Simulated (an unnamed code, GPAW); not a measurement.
# SnS2 (model structure): second-harmonic generation and kin

How strongly does SnS2 (model structure) double the frequency of light? The cell was made here by substitution or stacking, whether or not such a phase is known. The cell is first relaxed with the unnamed code.

Program: GPAW 26.7.0. Level of theory: DFT, revPBE, plane-wave PAW (GPAW data sets), scalar-relativistic, independent-particle second-harmonic generation. Results are calculated unless marked as measured.

## (1) Set-up

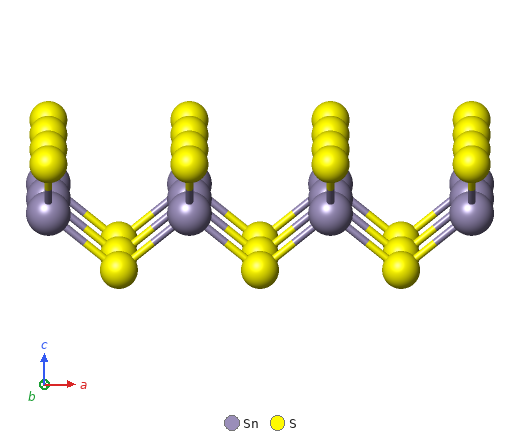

The starting structure, seen nearly edge on (tin purple, sulfur yellow). 3×3×1 cells are drawn. Some periodic images of atoms are drawn too.

The cell holds 3 atoms: 1 Sn and 2 S. Cell: a = 3.668 Å, b = 3.668 Å, c = 29.711 Å, α = 90.0°, β = 90.0°, γ = 90.0°. All Ge replaced by Sn in a single layer of GeS2. Vacuum lies along c. The height across the vacuum is the one that the program set for its solve, not the one typed.

## (2) Relaxation

The structure was built or cut out here, so it is relaxed before any spectrum is computed.

This step: DFT, revPBE, plane-wave PAW, default files, scalar-relativistic, relaxation (unnamed code).

File input.yaml:

```yaml
crystal:
  lattice:
    - [3.66805766, 0.0, 0.0]
    - [0.0, 3.66805766, 0.0]
    - [0.0, 0.0, 18.80997154]
  atoms:
    - { symbol: Sn, position: [0.0, 0.5, 0.5] }
    - { symbol: S, position: [0.0, 0.0, 0.57856416] }
    - { symbol: S, position: [0.5, 0.5, 0.42143584] }
  periodic: [true, true, false]
kpoints:
  mp_grid: { grid: [6, 6, 1] }
scf:
  occupations: { method: fermi_dirac, width: 0.05 }
hamiltonian:
  xc: revpbe
output:
  forces: true
  stress: true
relax:
  f_tol: 0.02
  max_steps: 50
  cell: {}
```

The run is started by

```console
dft run input.yaml --threads 1 --pin off --max-ram 4096MiB --backend cpu --events-out ev --progress --plain --runs-dir out
```

Numbers of over 12 decimals in the logs are rounded to 6 here.

The program printed:

```text
[...]
F+E_penalty+E_count = -7840.47099331 eV   max|allowed force component| = 1.958e-3 eV/Å   (the final SCF, on the basis selected at the relaxed cell)
  cell:  # Å, volume = 434.3981 Å³
    - [3.823703, 0.0, 0]
    - [0.0, 3.823703, 0.0]
    - [0, 0.0, 29.711158]
  atoms:
    - { symbol: Sn, position: [0, 0.500000, 0.316547] }
    - { symbol: S, position: [0, 0.0, 0.368245] }
    - { symbol: S, position: [0.500000, 0.500000, 0.264849] }
[key lines of the parts left out:]
SCF converged after 6 iterations
Free energy (F): -7840.470993 eV
Fermi energy:    -5.351309 eV
P = ½ c Tr σ = 0.0340 N/m
```

Wall time 23 s (1 thread of Arm Neoverse V2, shared host); peak memory 0.47 GiB.

With the open boundary the program solves in a cell lengthened to 29.7 Å along the normal; volumes below are of that cell.

Relaxation path:

| step | energy less that of the first step (eV) | largest force component (eV/Å) | volume (Å³) |
| --- | --- | --- | --- |
| 1 | 0.0000 | 1.4054 | 399.75 |
| 2 | -0.2035 | 0.2273 | 415.92 |
| 3 | -0.2282 | 0.0293 | 429.50 |
| 4 | -0.2297 | 0.0033 | 434.40 |
| 5* | -0.2314 | 0.0020 | 434.40 |

Relaxation steps marked * repeat the geometry before them on a plane-wave basis chosen anew for their cell, so energy and pressure can jump there.

Forces are held to the 8 operations that the run works with; a distortion that breaks them can't arise in this run.

| cell as run | before | after | change |
| --- | --- | --- | --- |
| a (Å) | 3.668 | 3.824 | +4.2 % |
| b (Å) | 3.668 | 3.824 | +4.2 % |

The atoms that moved most (Å, along periodic axes as changes of fractional coordinates times the final cell, across vacuum about the mean position):

| atom | dx | dy | dz | length |
| --- | --- | --- | --- | --- |
| S2 | 0.000 | 0.000 | 0.058 | 0.058 |
| S3 | 0.000 | 0.000 | -0.058 | 0.058 |

The relaxed structure:

```cif
data_structure
_symmetry_space_group_name_H-M 'P 1'
_symmetry_Int_Tables_number 1
_cell_length_a 3.8237
_cell_length_b 3.8237
_cell_length_c 29.7112
_cell_angle_alpha 90.000
_cell_angle_beta 90.000
_cell_angle_gamma 90.000
_cell_volume 434.40
loop_
_atom_site_label
_atom_site_type_symbol
_atom_site_fract_x
_atom_site_fract_y
_atom_site_fract_z
_atom_site_occupancy
Sn1 Sn 0.00000 0.50000 0.31655 1
S2 S 0.00000 0.00000 0.36825 1
S3 S 0.50000 0.50000 0.26485 1
```

The relaxation ends with a largest force component of 0.0020 eV/Å.

## (3) Ground state

First the ground state: is it a metal or has it a gap?

This step: DFT, revPBE, plane-wave PAW (GPAW data sets), scalar-relativistic, ground state (GPAW 26.7.0).

The cell differs from the one that the last finished run ended in (c 29.711 → 18.810 Å).

File gs.py:

```python
from ase import Atoms
from ase.dft.bandgap import bandgap
from gpaw import GPAW, PW, FermiDirac

atoms = Atoms(['Sn', 'S', 'S'],
              cell=[[3.823703092000, 0.000000000000, 0.000000000000],
                    [0.000000000000, 3.823703092000, 0.000000000000],
                    [0.000000000000, 0.000000000000, 18.809971540000]],
              scaled_positions=[[0.000000000000, 0.500000000000, 0.500000000000],
                                [0.000000000000, 0.000000000000, 0.581659262600],
                                [0.500000000000, 0.500000000000, 0.418340737400]],
              pbc=[True, True, False])
atoms.calc = GPAW(mode=PW(500), xc='revPBE', kpts={'size': (6, 6, 1), 'gamma': True},
                  occupations=FermiDirac(0.05), maxiter=150, txt='gs.txt')
print('energy (eV)', atoms.get_potential_energy())
print('Fermi level (eV)', atoms.calc.get_fermi_level())
print('valence electrons', atoms.calc.get_number_of_electrons())
print('gap (eV)', bandgap(atoms.calc, output=None)[0])
print('direct gap (eV)', bandgap(atoms.calc, direct=True, output=None)[0])
atoms.calc.write('gs.gpw')
```

The run is started by

```console
OMP_NUM_THREADS=1 python gs.py
```

The program printed:

```text
__  _  _
 | _ |_)|_||  |
 |__||  | ||/\| - 26.7.0

Versions:
  Python: 3.12.14
  ASE:    3.29.0
  Numpy:  2.5.5
  Scipy:  1.18.1
  Libxc:  7.0.0

Input parameters:
  mode=PW(ecut=500.0),
  kpts=MonkhorstPack(size=(6, 6, 1), gamma=True),
  maxiter=150,
  occupations=Occupations(name='fermi-dirac', width=0.05, fixmagmom=False),
  xc=XC(name='revPBE')

Diagonalizing LCAO Hamiltonian
Converting LCAO to pw mode
[...]
|         15 |         2.639 |     0.000 |
|         16 |         2.639 |     0.000 |

Gap: 1.434 eV
Transition (v -> c):
  (s=0, k=3, n=12, [0.00, 0.50, 0.00]) -> (s=0, k=0, n=13, [0.00, 0.00, 0.00])
Direct/indirect transitions are different
Direct gap: 1.688 eV
Transition at: (s=0, k=0, n=12, [0.00, 0.00, 0.00])
vacuum-level: 2.768  # V

--- standard output ---
energy (eV) -12.458144
Fermi level (eV) -2.585278
valence electrons 26.0
gap (eV) 1.433553
direct gap (eV) 1.688430
[key lines of the parts left out:]
Converged in 10 steps
Free energy:     -12.458144
dipole moment: (-25.023784, -12.288822, 0.000014)  # |e|*Ang
```

Numbers from this step:

| Property | Result |
| --- | --- |
| energy | -12.46 eV |
| Fermi energy | -2.585 eV |
| gap on the k-mesh | 1.434 eV |
| direct gap on the mesh | 1.688 eV |
| electrons | 26 |

There is a gap, 1.43 eV on this mesh (points off the mesh can give less).

## (4) Momentum matrix elements

First the matrix elements, on the mesh without point-group folding.

This step: DFT, revPBE, plane-wave PAW (GPAW data sets), scalar-relativistic, bands at fixed density, momentum matrix elements (GPAW 26.7.0).

File nlo.py:

```python
from ase.dft.bandgap import bandgap
from gpaw import GPAW, FermiDirac
from gpaw.nlopt.matrixel import make_nlodata

calc = GPAW('gs.gpw').fixed_density(kpts={'size': (14, 14, 1), 'gamma': True}, nbands=32, convergence={'bands': 26},
                                    occupations=FermiDirac(0.001), symmetry={'point_group': False, 'time_reversal': True}, txt='nlo.txt')
print('gap (eV)', bandgap(calc, output=None)[0])
print('direct gap (eV)', bandgap(calc, direct=True, output=None)[0])
print('top band over the Fermi level (eV)', min(calc.get_eigenvalues(kpt=k)[25] for k in range(len(calc.get_ibz_k_points()))) - calc.get_fermi_level())
calc.write('nlo.gpw', mode='all')
make_nlodata('nlo.gpw', ni=1, nf=26).write('mml.npz')
```

The run is started by

```console
OMP_NUM_THREADS=1 python nlo.py
```

The program printed:

```text
Diagonalizing LCAO Hamiltonian
Converting LCAO to pw mode
convergence criteria:
- Maximum integral of absolute [eigenst]ate change: 4e-08 eV^2 / valence electron
maximum number of iterations: 150

SCF iterations
|iter     |      energy | eigst |  dens |
|iter:   1||             | +2.31 |       |
|iter:   2||             | +1.28 |       |
|iter:   3||             | +0.32 |       |
[...]
|iter:  11||             | -6.65 |       |
|iter:  12||             | -7.23 |       |
|iter:  13||             | -7.69c|       |
SCF steps: 13
  __  _  _
 | _ |_)|_||  |
[...]
Versions:
  Python: 3.12.14
  ASE:    3.29.0
  Numpy:  2.5.5
  Scipy:  1.18.1
  Libxc:  7.0.0

Input parameters:
  mode=PW(ecut=500.0),
  convergence={'bands': 26},
  gpts=array([20, 20, 98]),
  kpts=MonkhorstPack(size=(14, 14, 1), gamma=True),
  maxiter=150,
  nbands=32,
  occupations=Occupations(name='fermi-dirac', width=0.001, fixmagmom=False),
  parallel={},
  symmetry=Symmetry(point_group=False),
  xc=XC(name='revPBE')

--- standard output ---
gap (eV) 1.433553
direct gap (eV) 1.688430
top band over the Fermi level (eV) 8.966485
Calculating momentum matrix elements for spin channel 0.
```

## (5) Second-harmonic generation

The second-order response, which needs sums over three bands.

This step: DFT, revPBE, plane-wave PAW (GPAW data sets), scalar-relativistic, independent-particle second-harmonic generation (GPAW 26.7.0).

File shg.py:

```python
import numpy as np
from gpaw.mpi import world
from gpaw.nlopt.basic import NLOData
from gpaw.nlopt.shg import get_shg

nlodata = NLOData.load('mml.npz', comm=world)
w = np.linspace(0.05, 6, 121)
for pol in ['xxz', 'zxx']:
    x = get_shg(nlodata, freqs=w, eta=0.05, pol=pol, eshift=0, gauge='lg', out_name=f'shg_{pol}.npy')
    np.savetxt(f'shg_{pol}.txt', np.c_[w, x[1].real * 1e12, x[1].imag * 1e12], fmt='%.5g', header='eV, Re and Im chi(2) in pm/V')
```

The run is started by

```console
OMP_NUM_THREADS=1 python shg.py
```

The program printed:

```text

--- standard output ---
Calculating SHG spectrum (in 1 cores).
Calculation in the lg gauge for element xxz.

Calculating SHG spectrum (in 1 cores).
Calculation in the lg gauge for element zxx.
```

Numbers from this step:

- largest chi(2) component at low energy: 38.66 nm pm/V
- largest chi(2) at a resonance: 577.2 nm pm/V

|χ(2)(−2ω;ω,ω)| against pump photon energy; values in nm pm/V:

| pump photon energy (eV) | xxz | zxx |
| --- | --- | --- |
| 0.25 | 40.0 | 37.9 |
| 0.50 | 45.2 | 38.7 |
| 0.75 | 59.4 | 36.8 |
| 1.00 | 75.3 | 82.0 |
| 1.25 | 59.3 | 170 |
| 1.50 | 97.9 | 346 |
| 1.75 | 248 | 243 |
| 2.00 | 449 | 195 |
| 2.25 | 356 | 132 |
| 2.50 | 174 | 121 |
| 2.75 | 277 | 91.9 |
| 3.00 | 215 | 240 |
| 3.25 | 250 | 271 |
| 3.50 | 91.2 | 253 |
| 3.75 | 58.8 | 269 |
| 4.00 | 102 | 532 |
| 4.25 | 46.5 | 238 |
| 4.50 | 126 | 69.0 |
| 4.75 | 205 | 82.2 |
| 5.00 | 136 | 78.4 |
| 5.25 | 52.5 | 30.1 |
| 5.50 | 203 | 60.7 |
| 5.75 | 93.2 | 36.2 |
| 6.00 | 47.2 | 28.2 |

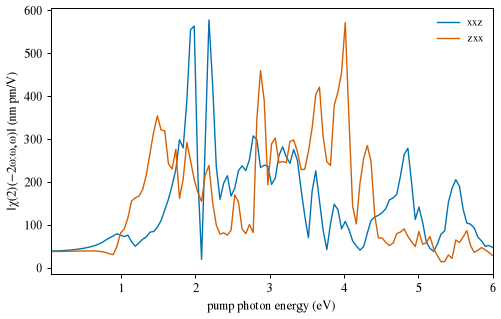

|χ(2)(−2ω;ω,ω)|, plotted against pump photon energy.

## (6) Shift current

The shift current is the intrinsic part of the bulk photovoltaic effect.

This step: DFT, revPBE, plane-wave PAW (GPAW data sets), scalar-relativistic, independent-particle shift current (GPAW 26.7.0).

File shift.py:

```python
import numpy as np
from gpaw.mpi import world
from gpaw.nlopt.basic import NLOData
from gpaw.nlopt.shift import get_shift

nlodata = NLOData.load('mml.npz', comm=world)
w = np.linspace(0.0, 8, 121)
for pol in ['xxz', 'zxx']:
    x = get_shift(nlodata, freqs=w, eta=0.1, pol=pol, eshift=0, Etol=0.01, out_name=f'shift_{pol}.npy')
    np.savetxt(f'shift_{pol}.txt', np.c_[w, x[1].real * 1e6], fmt='%.5g', header='eV, sigma in uA/V^2')
```

The run is started by

```console
OMP_NUM_THREADS=1 python shift.py
```

The program printed:

```text

--- standard output ---
Calculating shift current (in 1 cores).
Calculation for element xxz.

Calculating shift current (in 1 cores).
Calculation for element zxx.
```

This step gave:

```
largest shift conductivity in size : 52.40 nm uA/V²
```

Table of shift-current conductivity by photon energy; values in nm uA/V²:

| photon energy (eV) | xxz | zxx |
| --- | --- | --- |
| 0.0 | 0 | 0 |
| 0.5 | -0.0194 | 0.00318 |
| 1.0 | -0.0514 | 0.00294 |
| 1.5 | -0.159 | -0.0578 |
| 2.0 | -2.09 | -0.172 |
| 2.5 | -1.08 | 0.335 |
| 3.0 | 0.385 | 0.619 |
| 3.5 | -0.549 | 0.806 |
| 4.0 | -36.7 | 7.23 |
| 4.5 | -1.02 | 2.88 |
| 5.0 | 14.2 | 5.29 |
| 5.5 | -0.712 | -0.0901 |
| 6.0 | 6.77 | 0.500 |
| 6.5 | 20.6 | 0.202 |
| 7.0 | 8.82 | -1.70 |
| 7.5 | -5.48 | -5.96 |
| 8.0 | 8.79 | -4.83 |

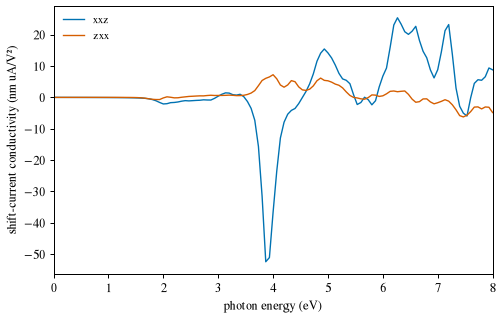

Shift-current conductivity against photon energy.

## (7) Scissors in SHG of 1 eV

A scissors shift moves all empty bands up rigidly, as a cheap stand-in for the quasiparticle correction.

This step: DFT, revPBE, plane-wave PAW (GPAW data sets), scalar-relativistic, independent-particle second-harmonic generation (GPAW 26.7.0).

File shg.py:

```python
import numpy as np
from gpaw.mpi import world
from gpaw.nlopt.basic import NLOData
from gpaw.nlopt.shg import get_shg

nlodata = NLOData.load('mml.npz', comm=world)
w = np.linspace(0.05, 6, 121)
for pol in ['xxz', 'zxx']:
    x = get_shg(nlodata, freqs=w, eta=0.2, pol=pol, eshift=1, gauge='lg', out_name=f'shg_{pol}.npy')
    np.savetxt(f'shg_{pol}.txt', np.c_[w, x[1].real * 1e12, x[1].imag * 1e12], fmt='%.5g', header='eV, Re and Im chi(2) in pm/V')
```

The run is started by

```console
OMP_NUM_THREADS=1 python shg.py
```

The program printed:

```text

--- standard output ---
Calculating SHG spectrum (in 1 cores).
Calculation in the lg gauge for element xxz.

Calculating SHG spectrum (in 1 cores).
Calculation in the lg gauge for element zxx.
```

Read-outs, printed or worked out from the files:

```
largest chi(2) component at low energy : 26.25 nm pm/V
largest chi(2) at a resonance          : 145.0 nm pm/V
```

|χ(2)(−2ω;ω,ω)| against pump photon energy; values in nm pm/V:

| pump photon energy (eV) | xxz | zxx |
| --- | --- | --- |
| 0.25 | 21.1 | 26.5 |
| 0.50 | 22.4 | 27.4 |
| 0.75 | 24.8 | 28.9 |
| 1.00 | 29.2 | 31.2 |
| 1.25 | 36.6 | 34.8 |
| 1.50 | 42.4 | 51.1 |
| 1.75 | 43.6 | 87.4 |
| 2.00 | 57.1 | 121 |
| 2.25 | 92.3 | 117 |
| 2.50 | 143 | 92.2 |
| 2.75 | 123 | 85.0 |
| 3.00 | 107 | 31.9 |
| 3.25 | 116 | 36.2 |
| 3.50 | 119 | 118 |
| 3.75 | 125 | 110 |
| 4.00 | 100 | 113 |
| 4.25 | 53.8 | 126 |
| 4.50 | 24.2 | 127 |
| 4.75 | 18.9 | 107 |
| 5.00 | 26.3 | 52.6 |
| 5.25 | 46.5 | 22.1 |
| 5.50 | 69.3 | 4.77 |
| 5.75 | 76.3 | 15.3 |
| 6.00 | 74.3 | 16.6 |

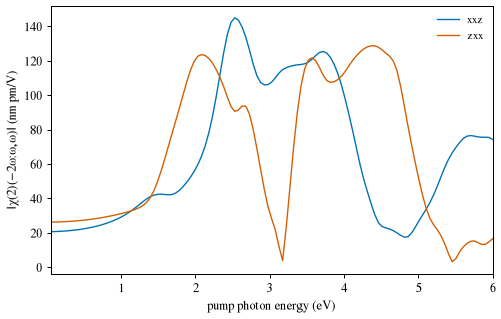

|χ(2)(−2ω;ω,ω)| against pump photon energy.

The low-energy χ(2) xxz goes from 38.7 to 20.7 nm pm/V.

## (8) What came out

- largest chi(2) component at low energy (second-harmonic generation, xxz): 38.7 nm pm/V
- largest shift conductivity in size (shift current): 52.4 nm uA/V²
- largest chi(2) component at low energy (scissors in SHG of 1 eV, zxx): 26.3 nm pm/V

In words: χ(2) at low energy, read on the largest component that both runs hold, moves in “scissors in SHG of 1 eV” (-46 %). The largest component at low energy is 38.7 nm pm/V; the highest resonance of the components run reaches 577 nm pm/V on the program's fine grid, a height that hangs on mesh and broadening. Heights and fine structure depend on the k-mesh and the broadening typed. These are independent-particle sums without local fields or excitons; the scissors shift is typed, and χ(2) falls as the gap grows. The scripts print values over the cell's volume; the tables give them times the cell height, 1.88 nm.

[Machine, clock and banner lines and Python warnings are left out of the logs.]

[Logs are printed without paths, hosts, clocks, repeated set-up lines and the standing remarks that a program may print on its own settings, such as how far it seeks lower states.]

[Hosts, paths, dates, database ids (printed as entryN), source tags and the programs' standing remarks are cut or masked in the printed files.]
